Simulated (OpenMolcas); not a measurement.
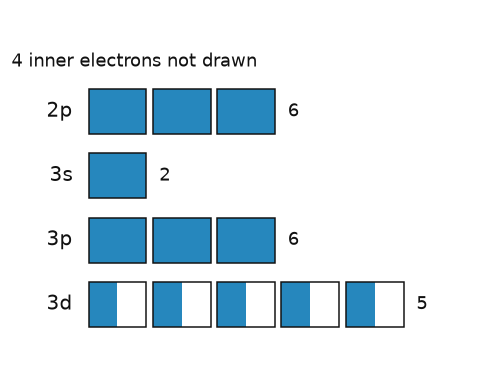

Fig. 1: The outer shells of the leading configuration of the lowest level: a box for each of the 2l + 1 orbitals, shaded by the share of the shell that is filled, with the electron count at the right.

## Multiconfigurational calculation for Mn²⁺ (part 1 of 2)

- system: Mn²⁺, among 6 point charges of −1 e at 1.7 Å, trigonal prism (D3h), axial distortion 1.21, whose field is part of the energies.
- method: state-averaged CASSCF, active space 5 electrons in the shell 3d, basis ANO-RCC-VTZP, DKH2 scalar Hamiltonian, spin-orbit coupling by RASSI with atomic mean-field integrals (OpenMolcas)

**Input file**
```
&GATEWAY
Coord
1

Mn 0.0 0.0 0.0
Basis=ANO-RCC-VTZP
Group=NoSym
NoMove
AngMom=0.0 0.0 0.0
AMFI
XField
6 Angstrom 0
1.463428 0.000000 0.865089 -1.000000
-0.731714 1.267365 0.865089 -1.000000
-0.731714 -1.267365 0.865089 -1.000000
1.463428 0.000000 -0.865089 -1.000000
-0.731714 1.267365 -0.865089 -1.000000
-0.731714 -1.267365 -0.865089 -1.000000
&SEWARD
&RASSCF
FileOrb=start.orb
Symmetry=1
Spin=6
nActEl=5 0 0
Inactive=9
Ras2=5
CIRoot=1 1 1
SDav=1
CIMx=300
Iter=120 100
PrWF=0.3
OrbListing=Nothing
MaxOrb=0
>>> COPY $Project.JobIph JOB001
&RASSCF
FileOrb=start.orb
Symmetry=1
Spin=4
nActEl=5 0 0
Inactive=9
Ras2=5
CIRoot=24 24 1
SDav=24
CIMx=300
Iter=120 100
PrWF=0.3
OrbListing=Nothing
MaxOrb=0
>>> COPY $Project.JobIph JOB002
&RASSCF
FileOrb=start.orb
Symmetry=1
Spin=2
nActEl=5 0 0
Inactive=9
Ras2=5
CIRoot=75 75 1
SDav=75
CIMx=300
Iter=120 100
PrWF=0.3
OrbListing=Nothing
MaxOrb=0
>>> COPY $Project.JobIph JOB003
&RASSI
NrOfJobIphs=3 1 24 75
1
1 2 3 4 5 6 7 8 9 10 11 12 13 14 15 16 17 18 19 20 21 22 23 24
1 2 3 4 5 6 7 8 9 10 11 12 13 14 15 16 17 18 19 20 21 22 23 24 25 26 27
28 29 30 31 32 33 34 35 36 37 38 39 40 41 42 43 44 45 46 47 48 49 50 51
52 53 54 55 56 57 58 59 60 61 62 63 64 65 66 67 68 69 70 71 72 73 74 75
IphNames
JOB001
JOB002
JOB003
EJob
SpinOrbit
DIPRint=1.0
SOCoupling=1000.0
Subsets=2
Property=9
'ANGMOM' 1 'ANGMOM' 2 'ANGMOM' 3 'MLTPL  1' 1 'MLTPL  1' 2 'MLTPL  1' 3
'AMFI' 1 'AMFI' 2 'AMFI' 3
SOProperty=3
'ANGMOM' 1 'ANGMOM' 2 'ANGMOM' 3
```

The file start.orb holds starting orbitals from an earlier step. A driver script formed the levels outside the program, from RASSI's spin-orbit matrix and the active-space energies, averaged over the components of each term or state.

Command:
```bash
OMP_NUM_THREADS=1 MOLCAS_MEM=1689 MOLCAS_PROJECT=a pymolcas a.inp > a.log  # once for each step of the input, in one work folder
```

**Output (extracts)**
```
--- SEWARD ---
Basis set label: MN.ANO-RCC...6S5P3D2F1G.

      Electronic valence basis set:
      ------------------
      Associated Effective Charge  25.000000 au
      Associated Actual Charge     25.000000 au
      Nuclear Model: Point charge

      Shell  nPrim  nBasis  Cartesian Spherical Contaminant
         s      21       6        X
         p      15       5        X
         d      10       3                 X
         f       6       2                 X
         g       4       1                 X
                  Relativistic Douglas-Kroll-Hess integrals:
                    - DKH order of Hamiltonian: 2
                    - DKH order of Properties : 0
                  Atomic mean-field integrals
--- RASSCF ---
Wave function specifications:
      -----------------------------

      Number of closed shell electrons          18
      Number of electrons in active shells       5
      Max number of holes in RAS1 space          0
      Max nr of electrons in RAS3 space          0
      Number of inactive orbitals                9
      Number of active orbitals                  5
      Number of secondary orbitals              45
      Spin quantum number                      2.5
      State symmetry                             1
Orbital specifications:
      -----------------------

      Symmetry species                           1
                                                 a
      Frozen orbitals                            0
      Inactive orbitals                          9
      Active orbitals                            5
      RAS1 orbitals                              0
      RAS2 orbitals                              5
      RAS3 orbitals                              0
      Secondary orbitals                        45
      Deleted orbitals                           0
      Number of basis functions                 59
      Number of CSFs                             1
      Number of root(s) required                 1
      Iter CI   SX   CI       RASSCF       Energy    max ROT     max BLB   max BLB  Level Ln srch  Step   QN
          iter iter root      energy       change     param      element    value   shift minimum  type update
 Nr of preliminary CI iterations:   1
      Total energies have been shifted. Add                -1000.00 au
        1   1   15    1  -160.32968510    0.00E+00   6.38E-02   10  27 1  8.68E-02*  0.36   0.00    SX    NO
        2   1   15    1  -160.35584683   -2.62E-02* -2.95E-02    9  23 1  8.41E-02*  0.46   0.00    SX    NO
        3   1   14    1  -160.36055546   -4.71E-03* -1.18E-02    7  21 1 -3.36E-02*  0.41   0.00    SX    NO
        4   1   13    1  -160.36164764   -1.09E-03* -9.20E-03    9  23 1  1.82E-02*  0.43   0.00    SX    NO
        5   1   13    1  -160.36193650   -2.89E-04* -4.01E-03    7  21 1 -9.75E-03*  0.41   0.76    QN   YES
        6   1   12    1  -160.36202848   -9.20E-05* -5.41E-03    7  21 1 -1.79E-03*  0.42   1.39    QN   YES
        7   1   10    1  -160.36204736   -1.89E-05*  2.43E-03   12  15 1 -5.89E-04*  0.42   1.23    QN   YES
        8   1   10    1  -160.36204933   -1.98E-06* -1.03E-03   12  15 1 -1.93E-04*  0.42   1.31    QN   YES
        9   1   10    1  -160.36204971   -3.82E-07* -3.36E-04   10  19 1  9.69E-05   0.42   1.40    QN   YES
       10   1    8    1  -160.36204979   -8.05E-08* -6.46E-05   10  27 1  3.57E-05   0.42   1.21    QN   YES
       11   1    7    1  -160.36204980   -6.14E-09  -1.54E-05   10  27 1  1.08E-05   0.42   1.16    QN   YES
      Convergence after 11 iterations
       12   1    7    1  -160.36204980   -2.80E-10  -1.54E-05   10  27 1  1.70E-06   0.42   1.16    QN   YES
      Natural orbitals and occupation numbers for root  1
      sym 1:   1.000000   1.000000   1.000000   1.000000   1.000000
::    RASSCF root number  1 Total energy:  -1160.36204980
--- RASSCF ---
Wave function specifications:
      -----------------------------

      Number of closed shell electrons          18
      Number of electrons in active shells       5
      Max number of holes in RAS1 space          0
      Max nr of electrons in RAS3 space          0
      Number of inactive orbitals                9
      Number of active orbitals                  5
      Number of secondary orbitals              45
      Spin quantum number                      1.5
      State symmetry                             1
Orbital specifications:
      -----------------------

      Symmetry species                           1
                                                 a
      Frozen orbitals                            0
      Inactive orbitals                          9
      Active orbitals                            5
      RAS1 orbitals                              0
      RAS2 orbitals                              5
      RAS3 orbitals                              0
      Secondary orbitals                        45
      Deleted orbitals                           0
      Number of basis functions                 59
      Number of CSFs                            24
      Number of root(s) required                24
      Iter CI   SX   CI       RASSCF       Energy    max ROT     max BLB   max BLB  Level Ln srch  Step   QN
          iter iter root      energy       change     param      element    value   shift minimum  type update
 Nr of preliminary CI iterations:   1
      Total energies have been shifted. Add                -1000.00 au
        1   1   14    0  -160.17894425    0.00E+00   1.99E-02   14  31 1 -2.23E-02*  0.41   0.00    SX    NO
        2   1   13    0  -160.18090057   -1.96E-03* -5.21E-03    7  23 1 -2.50E-02*  0.38   0.00    SX    NO
        3   1   13    0  -160.18120572   -3.05E-04* -6.44E-03    9  21 1  5.81E-03*  0.39   0.00    SX    NO
        4   1   12    0  -160.18128278   -7.71E-05* -3.02E-03    7  23 1 -6.15E-03*  0.39   0.00    SX    NO
        5   1   12    0  -160.18130866   -2.59E-05* -2.95E-03    7  23 1  2.39E-03*  0.39   0.77    QN   YES
        6   1   11    0  -160.18132047   -1.18E-05* -2.22E-03   12  15 1 -7.27E-04*  0.39   1.76    LS   YES
        7   1   11    0  -160.18132318   -2.71E-06*  2.91E-03    7  23 1 -9.88E-04*  0.39   1.01    QN   YES
        8   1   10    0  -160.18132663   -3.45E-06*  2.52E-03   14  31 1  3.04E-04*  0.39   1.87    LS   YES
        9   1   11    0  -160.18132758   -9.50E-07* -3.61E-04    8  22 1  3.17E-04*  0.39   1.01    QN   YES
       10   1   10    0  -160.18132795   -3.72E-07* -3.75E-04    8  22 1  1.34E-04*  0.39   2.04    LS   YES
       11   1    9    0  -160.18132808   -1.31E-07*  4.68E-05    7  23 1 -6.44E-05   0.39   1.00    QN   YES
       12   1    7    0  -160.18132809   -1.42E-08*  2.49E-05    7  23 1 -3.00E-05   0.39   1.55    QN   YES
       13   1    4    0  -160.18132810   -2.19E-09  -1.12E-06    7  20 1  7.17E-07   0.39   1.01    QN   YES
      Convergence after 13 iterations
       14   1    4    0  -160.18132810   -5.46E-12  -1.12E-06   12  16 1 -3.58E-07   0.39   1.01    QN   YES
      Natural orbitals and occupation numbers for root  1
      sym 1:   1.046216   0.223642   0.953784   1.778865   0.997493
      Natural orbitals and occupation numbers for root  2
      sym 1:   0.997493   1.046216   1.778865   0.223642   0.953784
      Natural orbitals and occupation numbers for root  3
      sym 1:   0.713073   1.000000   0.997996   1.288930   1.000000
::    RASSCF root number  1 Total energy:  -1160.22919564
::    RASSCF root number  2 Total energy:  -1160.22919564
::    RASSCF root number  3 Total energy:  -1160.22199540
::    RASSCF root number  4 Total energy:  -1160.22199540
::    RASSCF root number  5 Total energy:  -1160.22089350
::    RASSCF root number  6 Total energy:  -1160.21987397
::    RASSCF root number  7 Total energy:  -1160.21987396
::    RASSCF root number  8 Total energy:  -1160.21833658
::    RASSCF root number  9 Total energy:  -1160.21738814
::    RASSCF root number 10 Total energy:  -1160.19710611
::    RASSCF root number 11 Total energy:  -1160.19290584
::    RASSCF root number 12 Total energy:  -1160.19290583
::    RASSCF root number 13 Total energy:  -1160.18849217
::    RASSCF root number 14 Total energy:  -1160.18849216
::    RASSCF root number 15 Total energy:  -1160.18735536
::    RASSCF root number 16 Total energy:  -1160.17969583
::    RASSCF root number 17 Total energy:  -1160.17969582
::    RASSCF root number 18 Total energy:  -1160.12173400
::    RASSCF root number 19 Total energy:  -1160.12173399
::    RASSCF root number 20 Total energy:  -1160.12140231
::    RASSCF root number 21 Total energy:  -1160.12110968
::    RASSCF root number 22 Total energy:  -1160.12066488
::    RASSCF root number 23 Total energy:  -1160.12066487
::    RASSCF root number 24 Total energy:  -1160.11916721
--- RASSCF ---
Wave function specifications:
      -----------------------------

      Number of closed shell electrons          18
      Number of electrons in active shells       5
      Max number of holes in RAS1 space          0
      Max nr of electrons in RAS3 space          0
      Number of inactive orbitals                9
      Number of active orbitals                  5
      Number of secondary orbitals              45
      Spin quantum number                      0.5
      State symmetry                             1
Orbital specifications:
      -----------------------

      Symmetry species                           1
                                                 a
      Frozen orbitals                            0
      Inactive orbitals                          9
      Active orbitals                            5
      RAS1 orbitals                              0
      RAS2 orbitals                              5
      RAS3 orbitals                              0
      Secondary orbitals                        45
      Deleted orbitals                           0
      Number of basis functions                 59
      Number of CSFs                            75
      Number of root(s) required                75
      Iter CI   SX   CI       RASSCF       Energy    max ROT     max BLB   max BLB  Level Ln srch  Step   QN
          iter iter root      energy       change     param      element    value   shift minimum  type update
 Nr of preliminary CI iterations:   1
      Total energies have been shifted. Add                -1000.00 au
        1   1   13    0  -160.07440658    0.00E+00   1.02E-02   10  27 1 -1.13E-02*  0.38   0.00    SX    NO
        2   1   13    0  -160.07518090   -7.74E-04* -2.86E-03    7  23 1 -1.66E-02*  0.36   0.00    SX    NO
        3   1   13    0  -160.07532234   -1.41E-04* -4.11E-03    8  21 1  4.70E-03*  0.37   0.00    SX    NO
        4   1   12    0  -160.07536944   -4.71E-05* -1.94E-03    7  23 1 -4.87E-03*  0.36   0.00    SX    NO
        5   1   12    0  -160.07539037   -2.09E-05* -2.36E-03    9  22 1  2.13E-03*  0.36   0.81    QN   YES
        6   1   10    0  -160.07540311   -1.27E-05* -3.32E-03    9  22 1  7.29E-04*  0.36   2.42    LS   YES
        7   1   12    0  -160.07540990   -6.78E-06*  2.47E-03    7  23 1 -1.29E-03*  0.36   1.01    QN   YES
        8   1   11    0  -160.07541486   -4.97E-06*  1.68E-03    7  23 1 -3.28E-04*  0.36   1.69    LS   YES
        9   1   10    0  -160.07541584   -9.82E-07* -3.98E-04    9  22 1  3.36E-04*  0.36   1.01    QN   YES
       10   1    9    0  -160.07541633   -4.85E-07* -3.86E-04    9  22 1  1.51E-04*  0.36   1.97    LS   YES
       11   1    9    0  -160.07541648   -1.56E-07* -6.35E-05   11  28 1 -4.60E-05   0.36   1.00    QN   YES
       12   1    7    0  -160.07541650   -1.50E-08* -1.44E-05    7  23 1 -2.79E-05   0.36   1.35    QN   YES
       13   1    5    0  -160.07541650   -1.63E-09   1.71E-06    7  23 1 -2.58E-06   0.36   1.03    QN   YES
      Convergence after 13 iterations
       14   1    5    0  -160.07541650   -1.48E-11   1.71E-06   12  16 1 -3.72E-07   0.36   1.03    QN   YES
      Natural orbitals and occupation numbers for root  1
      sym 1:   0.989569   0.654389   1.690938   0.654752   1.010353
      Natural orbitals and occupation numbers for root  2
      sym 1:   1.010353   0.654750   1.690938   0.654391   0.989569
      Natural orbitals and occupation numbers for root  3
      sym 1:   0.946492   0.638959   0.623384   1.549587   1.241579
::    RASSCF root number  1 Total energy:  -1160.16717405
::    RASSCF root number  2 Total energy:  -1160.16717405
::    RASSCF root number  3 Total energy:  -1160.16369430
::    RASSCF root number  4 Total energy:  -1160.16369430
::    RASSCF root number  5 Total energy:  -1160.16368943
::    RASSCF root number  6 Total energy:  -1160.16336959
::    RASSCF root number  7 Total energy:  -1160.16196064
::    RASSCF root number  8 Total energy:  -1160.16196064
::    RASSCF root number  9 Total energy:  -1160.16101209
::    RASSCF root number 10 Total energy:  -1160.16101208
::    RASSCF root number 11 Total energy:  -1160.15857980
::    RASSCF root number 12 Total energy:  -1160.15763368
::    RASSCF root number 13 Total energy:  -1160.15753359
::    RASSCF root number 14 Total energy:  -1160.14597747
::    RASSCF root number 15 Total energy:  -1160.14597746
::    RASSCF root number 16 Total energy:  -1160.13783165
::    RASSCF root number 17 Total energy:  -1160.13783164
::    RASSCF root number 18 Total energy:  -1160.13221426
::    RASSCF root number 19 Total energy:  -1160.13121727
::    RASSCF root number 20 Total energy:  -1160.12997138
::    RASSCF root number 21 Total energy:  -1160.12958719
::    RASSCF root number 22 Total energy:  -1160.12651003
::    RASSCF root number 23 Total energy:  -1160.12651002
::    RASSCF root number 24 Total energy:  -1160.12326194
::    RASSCF root number 25 Total energy:  -1160.12326194
::    RASSCF root number 26 Total energy:  -1160.12201552
::    RASSCF root number 27 Total energy:  -1160.12201552
::    RASSCF root number 28 Total energy:  -1160.11922984
::    RASSCF root number 29 Total energy:  -1160.11461064
::    RASSCF root number 30 Total energy:  -1160.11455258
```

(Continued in part 2.) Outcome of the run: converged.

The OpenMolcas run behind this took 32 s of wall time on one thread (processor not recorded).
